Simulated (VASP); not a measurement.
# FeNi3 (Awaruite): fixed spin moments, part 3 of 3

What does it cost to change the moment of FeNi3 (Awaruite)? The start is a cell from a database of measured crystal structures.

VASP 6.6.1, plane waves and PAW; the level of theory is named at each step.

Still holding for the runs below: The magnetic state follows from one typed start and may not be the lowest. The k-mesh is coarse for a metal.

So far. Step 6 (Fixed spin moment, fixed moment 3.27): Energy at zero smearing: -50.11225 eV. Step 6 (Fixed spin moment, fixed moment 3.27): The run ends at a pressure of -7.40 GPa.

### 7. Fixed spin moment, fixed moment 4.36

Level of this step: r2SCAN, spin-polarised, total moment fixed; plane waves and PAW (Ni, Fe) (VASP).

File INCAR:

```
SYSTEM = FeNi3
PREC = Accurate
ENCUT = 350
EDIFF = 1E-06
NELM = 150
ISMEAR = 1
SIGMA = 0.05
LREAL = .FALSE.
ALGO = Normal
METAGGA = R2SCAN
LASPH = .TRUE.
NBANDS = 33
ISPIN = 2
MAGMOM = 0.73 0.73 0.73 2.18
LMAXMIX = 4
LORBIT = 11
LWAVE = .FALSE.
LCHARG = .FALSE.
AMIX = 0.2
BMIX = 1E-04
AMIX_MAG = 0.8
BMIX_MAG = 1E-04
NUPDOWN = 4.36
```

File POSCAR:

```
FeNi3
1.0
    3.5450000000      0.0000000000      0.0000000000
    0.0000000000      3.5450000000      0.0000000000
    0.0000000000      0.0000000000      3.5450000000
Ni Fe
3 1
Direct
    0.5000000000      0.5000000000      0.0000000000
    0.5000000000      0.0000000000      0.5000000000
    0.0000000000      0.5000000000      0.5000000000
    0.0000000000      0.0000000000      0.0000000000
```

File KPOINTS:

```
Automatic mesh
0
Gamma
7 7 7
0 0 0
```

PAW data sets: Ni and Fe (PBE family, release 64).

The run is started by

```console
> mpirun -np 1 vasp_std
```

Output:

```text
[... set-up lines as in an earlier step ...]
 entering main loop
       N       E                     dE             d eps       ncg     rms          rms(c)
DAV:   1     0.176427204449E+03    0.17643E+03   -0.13085E+04  2880   0.124E+03
DAV:   2    -0.459086785039E+02   -0.22234E+03   -0.20678E+03  2648   0.267E+02
DAV:   3    -0.595006765908E+02   -0.13592E+02   -0.13035E+02  2942   0.863E+01
DAV:   4    -0.596952206849E+02   -0.19454E+00   -0.19435E+00  3018   0.108E+01
[...]
DAV:  21    -0.505086808389E+02   -0.15372E-05   -0.19273E-06  2272   0.347E-02    0.122E-02
DAV:  22    -0.505086819070E+02   -0.10681E-05   -0.16217E-06  1854   0.251E-02    0.205E-03
DAV:  23    -0.505086820979E+02   -0.19087E-06   -0.12560E-06  1774   0.870E-03
   1 F= -.50508682E+02 E0= -.50508315E+02  d E =-.109982E-02  mag=     4.3600
```

It took 71 s on 1 MPI rank of Intel Xeon 6975P-C (Granite Rapids), shared host; peak memory 0.17 GiB.

From OUTCAR (step 7):

```text
  Total       -2.1012325     -2.1012325     -2.1012325      0.0000000     -0.0000000      0.0000000
  in kB      -75.5676593    -75.5676593    -75.5676593      0.0000000     -0.0000000      0.0000000
  external PRESSURE =     -75.5676593 kB  Pullay stress =       0.0000000 kB

  FREE ENERGIE OF THE ION-ELECTRON SYSTEM (eV)
  ---------------------------------------------------
  free  energy   TOTEN  =       -50.5086820979 eV

  energy  without entropy=      -50.5075822790  energy(sigma->0) =      -50.50831549

 magnetization (x)
# of ion       s       p       d       tot
------------------------------------------
    1       -0.027  -0.080   0.574   0.468
    2       -0.027  -0.080   0.574   0.468
    3       -0.027  -0.080   0.574   0.468
    4        0.017  -0.020   3.092   3.089
--------------------------------------------------
tot         -0.064  -0.259   4.815   4.492

[... 3 parts as in an earlier step ...]

[... 1 further part left out ...]
[key lines of the parts left out:]
E-fermi :   8.6860
```

Spin moment in the PAW sphere by atom:

| atom | spin moment in the PAW sphere (μB) |
| --- | --- |
| Ni1 | 0.47 |
| Ni2 | 0.47 |
| Ni3 | 0.47 |
| Fe4 | 3.09 |

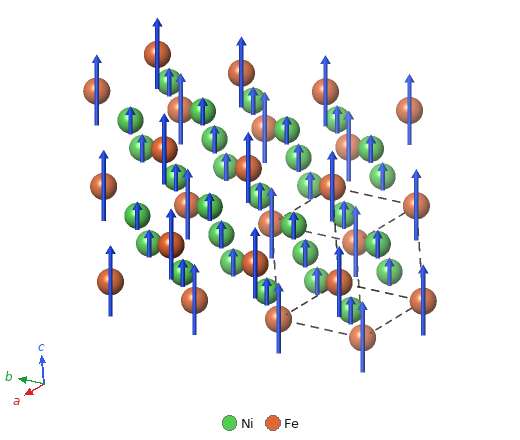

Spin moment in the PAW sphere as arrows, the longest 3.09 μB. Up and down stand for the sign. Arrows give size and sign along the axis of quantisation, drawn up and down the page. Each arrow also spans its atom, so small moments look longer than they are. 1×3×2 cells are drawn. Some periodic images of atoms are drawn too.

Energy at zero smearing: -50.50832 eV.

### 8. Fixed spin moment, fixed moment 5.45

INCAR, as its differences from that of step 7:

```diff
@@ -13,3 +13,3 @@
 ISPIN = 2
-MAGMOM = 0.73 0.73 0.73 2.18
+MAGMOM = 0.91 0.91 0.91 2.73
 LMAXMIX = 4
@@ -22,2 +22,2 @@
 BMIX_MAG = 1E-04
-NUPDOWN = 4.36
+NUPDOWN = 5.45
```

POSCAR is that of step 7.

KPOINTS is that of step 7.

The run is started by

```console
> mpirun -np 1 vasp_std
```

Output:

```text
[... set-up lines as in an earlier step ...]
 entering main loop
       N       E                     dE             d eps       ncg     rms          rms(c)
DAV:   1     0.177709975054E+03    0.17771E+03   -0.13090E+04  2880   0.125E+03
DAV:   2    -0.457406826102E+02   -0.22345E+03   -0.20748E+03  2648   0.268E+02
DAV:   3    -0.594798574875E+02   -0.13739E+02   -0.13129E+02  2950   0.869E+01
DAV:   4    -0.596748645711E+02   -0.19501E+00   -0.19482E+00  3018   0.108E+01
[...]
DAV:  15    -0.506522309983E+02   -0.33483E-04   -0.33496E-05  3733   0.109E-01    0.293E-02
DAV:  16    -0.506522366064E+02   -0.56081E-05   -0.55612E-06  3174   0.604E-02    0.171E-02
DAV:  17    -0.506522366772E+02   -0.70812E-07   -0.18776E-06  2012   0.289E-02
   1 F= -.50652237E+02 E0= -.50651804E+02  d E =-.129900E-02  mag=     5.4500
```

Elapsed: 53 s, on 1 MPI rank; peak memory 0.17 GiB.

OUTCAR, selected parts (step 8):

```text
  Total       -1.4998039     -1.4998039     -1.4998039      0.0000000      0.0000000      0.0000000
  in kB      -53.9381873    -53.9381873    -53.9381873      0.0000000      0.0000000      0.0000000
  external PRESSURE =     -53.9381873 kB  Pullay stress =       0.0000000 kB

  FREE ENERGIE OF THE ION-ELECTRON SYSTEM (eV)
  ---------------------------------------------------
  free  energy   TOTEN  =       -50.6522366772 eV

  energy  without entropy=      -50.6509376722  energy(sigma->0) =      -50.65180368

 magnetization (x)
# of ion       s       p       d       tot
------------------------------------------
    1       -0.019  -0.062   0.855   0.774
    2       -0.019  -0.062   0.855   0.774
    3       -0.019  -0.062   0.855   0.774
    4        0.026  -0.003   3.200   3.223
--------------------------------------------------
tot         -0.032  -0.188   5.766   5.547

[... 3 parts as in an earlier step ...]

[... 1 further part left out ...]
[key lines of the parts left out:]
E-fermi :   8.5608
```

Spin moment in the PAW sphere by atom:

| atom | spin moment in the PAW sphere (μB) |
| --- | --- |
| Ni1 | 0.77 |
| Ni2 | 0.77 |
| Ni3 | 0.77 |
| Fe4 | 3.22 |

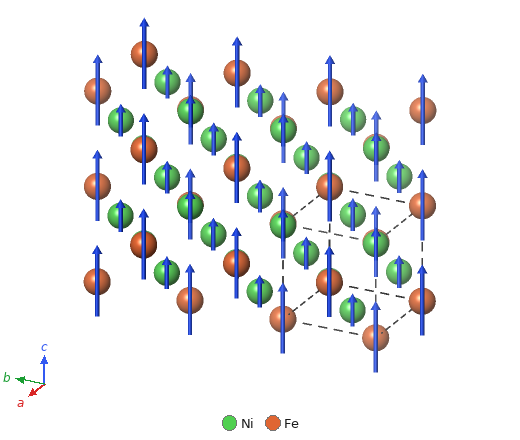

Spin moment in the PAW sphere as arrows, the longest 3.22 μB. Up and down stand for the sign. Arrows give size and sign along the axis of quantisation, drawn up and down the page. Each arrow also spans its atom, so small moments look longer than they are. 1×3×2 cells are drawn. Some periodic images of atoms are drawn too.

Energy at zero smearing: -50.65180 eV.

### 9. Fixed spin moment, fixed moment 6.54

INCAR, as its differences from that of step 8:

```diff
@@ -13,3 +13,3 @@
 ISPIN = 2
-MAGMOM = 0.91 0.91 0.91 2.73
+MAGMOM = 1.09 1.09 1.09 3.27
 LMAXMIX = 4
@@ -22,2 +22,2 @@
 BMIX_MAG = 1E-04
-NUPDOWN = 5.45
+NUPDOWN = 6.54
```

POSCAR is that of step 8.

KPOINTS is that of step 8.

The run is started by

```console
> mpirun -np 1 vasp_std
```

Output:

```text
[... set-up lines as in an earlier step ...]
 entering main loop
       N       E                     dE             d eps       ncg     rms          rms(c)
DAV:   1     0.178527830883E+03    0.17853E+03   -0.13184E+04  2888   0.125E+03
DAV:   2    -0.452689438125E+02   -0.22380E+03   -0.20751E+03  2648   0.268E+02
DAV:   3    -0.589565633605E+02   -0.13688E+02   -0.13145E+02  2982   0.870E+01
DAV:   4    -0.591489290093E+02   -0.19237E+00   -0.19218E+00  2996   0.107E+01
[...]
DAV:  15    -0.502864491615E+02    0.62167E-05   -0.18101E-05  3676   0.960E-02    0.164E-02
DAV:  16    -0.502864543645E+02   -0.52030E-05   -0.55523E-06  2961   0.410E-02    0.183E-02
DAV:  17    -0.502864542035E+02    0.16098E-06   -0.16352E-06  1999   0.372E-02
   1 F= -.50286454E+02 E0= -.50286263E+02  d E =-.574515E-03  mag=     6.5400
```

Run time: 54 s. Hardware: 1 MPI rank; peak memory 0.17 GiB.

OUTCAR, selected parts (step 9):

```text
  Total       -0.1731912     -0.1731912     -0.1731912      0.0000000     -0.0000000      0.0000000
  in kB       -6.2285602     -6.2285602     -6.2285602      0.0000000     -0.0000000      0.0000000
  external PRESSURE =      -6.2285602 kB  Pullay stress =       0.0000000 kB

  FREE ENERGIE OF THE ION-ELECTRON SYSTEM (eV)
  ---------------------------------------------------
  free  energy   TOTEN  =       -50.2864542035 eV

  energy  without entropy=      -50.2858796882  energy(sigma->0) =      -50.28626270

 magnetization (x)
# of ion       s       p       d       tot
------------------------------------------
    1       -0.003  -0.025   1.078   1.050
    2       -0.003  -0.025   1.078   1.050
    3       -0.003  -0.025   1.078   1.050
    4        0.043   0.035   3.332   3.409
--------------------------------------------------
tot          0.035  -0.041   6.567   6.560

[... 3 parts as in an earlier step ...]

[... 1 further part left out ...]
[key lines of the parts left out:]
E-fermi :   8.2082
```

Energy at zero smearing: -50.28626 eV.

The run ends at a pressure of -0.62 GPa.

### 10. Fixed spin moment, fixed moment 7.63

INCAR, as its differences from that of step 9:

```diff
@@ -13,3 +13,3 @@
 ISPIN = 2
-MAGMOM = 1.09 1.09 1.09 3.27
+MAGMOM = 1.27 1.27 1.27 3.81
 LMAXMIX = 4
@@ -22,2 +22,2 @@
 BMIX_MAG = 1E-04
-NUPDOWN = 6.54
+NUPDOWN = 7.63
```

POSCAR is that of step 9.

KPOINTS is that of step 9.

The run is started by

```console
> mpirun -np 1 vasp_std
```

Output:

```text
[... set-up lines as in an earlier step ...]
 entering main loop
       N       E                     dE             d eps       ncg     rms          rms(c)
DAV:   1     0.180477714133E+03    0.18048E+03   -0.13224E+04  2888   0.125E+03
DAV:   2    -0.442988257438E+02   -0.22478E+03   -0.20871E+03  2648   0.269E+02
DAV:   3    -0.579790199491E+02   -0.13680E+02   -0.13142E+02  2967   0.869E+01
DAV:   4    -0.581717715955E+02   -0.19275E+00   -0.19258E+00  3002   0.107E+01
[...]
DAV:  14    -0.491224522442E+02    0.65088E-04   -0.10279E-04  3988   0.216E-01    0.366E-02
DAV:  15    -0.491224714980E+02   -0.19254E-04   -0.37415E-05  3293   0.716E-02    0.248E-02
DAV:  16    -0.491224724852E+02   -0.98719E-06   -0.40166E-06  2788   0.393E-02
   1 F= -.49122472E+02 E0= -.49122045E+02  d E =-.128292E-02  mag=     7.6300
```

Elapsed: 48 s, on 1 MPI rank; peak memory 0.16 GiB.

Parts of OUTCAR (step 10):

```text
  Total        1.6317283      1.6317283      1.6317283      0.0000000      0.0000000      0.0000000
  in kB       58.6826502     58.6826502     58.6826502      0.0000000      0.0000000      0.0000000
  external PRESSURE =      58.6826502 kB  Pullay stress =       0.0000000 kB

  FREE ENERGIE OF THE ION-ELECTRON SYSTEM (eV)
  ---------------------------------------------------
  free  energy   TOTEN  =       -49.1224724852 eV

  energy  without entropy=      -49.1211895697  energy(sigma->0) =      -49.12204485

 magnetization (x)
# of ion       s       p       d       tot
------------------------------------------
    1        0.016   0.038   1.246   1.300
    2        0.016   0.038   1.246   1.300
    3        0.016   0.038   1.246   1.300
    4        0.060   0.103   3.459   3.621
--------------------------------------------------
tot          0.107   0.218   7.196   7.521

[... 3 parts as in an earlier step ...]

[... 1 further part left out ...]
[key lines of the parts left out:]
E-fermi :   7.9067
```

Spin moment in the PAW sphere by atom:

| atom | spin moment in the PAW sphere (μB) |
| --- | --- |
| Ni1 | 1.30 |
| Ni2 | 1.30 |
| Ni3 | 1.30 |
| Fe4 | 3.62 |

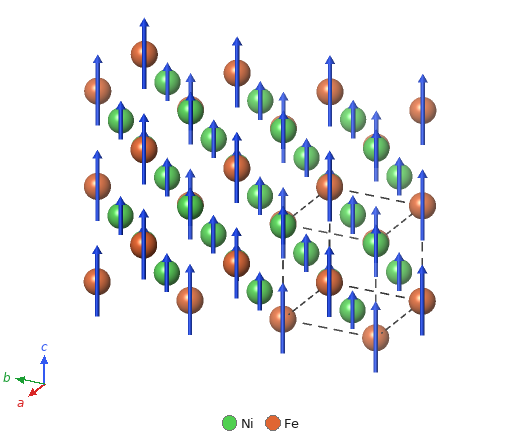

Spin moment in the PAW sphere as arrows, the longest 3.62 μB. Up and down stand for the sign. Arrows give size and sign along the axis of quantisation, drawn up and down the page. Each arrow also spans its atom, so small moments look longer than they are. 1×3×2 cells are drawn. Some periodic images of atoms are drawn too.

Energy at zero smearing: -49.12204 eV.

### 11. Summary

This step: fixed spin moments, r2SCAN; plane waves and PAW (VASP 6.6.1).

Derived from the runs above.

This step gave:

```yaml
free_moment: 5.086 μB
magnetic_energy: 538.0 meV/magnetic atom
```

Table of energy above the free run by moment of the cell:

| moment of the cell (μB) | energy above the free run (meV/magnetic atom) |
| --- | --- |
| 0.00 | 538 |
| 1.09 | 344 |
| 2.18 | 239 |
| 3.27 | 140 |
| 4.36 | 41.2 |
| 5.45 | 5.32 |
| 6.54 | 96.7 |
| 7.63 | 388 |

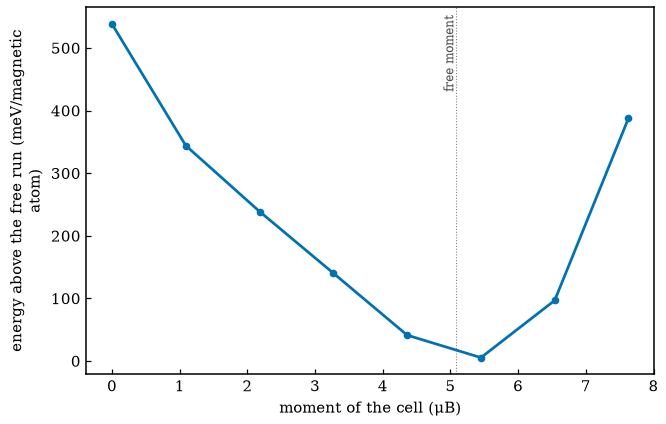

Energy above the free run against moment of the cell.

### 12. What came out

* free moment: 5.09 μB

In words: Left free, the cell holds 5.09 μB. Forcing 7.63 μB costs 388 meV a magnetic atom. Magnetism lowers the energy, by the amount in the table.

[Lines on the potential files, build, host, timing and source positions are cut from VASP's logs without a mark.]

[Logs are printed without paths, hosts, clocks, repeated set-up lines and the standing remarks that a program may print on its own settings, such as how far it seeks lower states.]

[Hosts, paths, dates, database ids (printed as entryN), source tags and the programs' standing remarks are cut or masked in the printed files.]

[Runs that stopped without an error message from VASP are left out.]

[In band tables of VASP the shares of atoms and orbitals are scaled to a sum of 1 inside the atoms' spheres.]
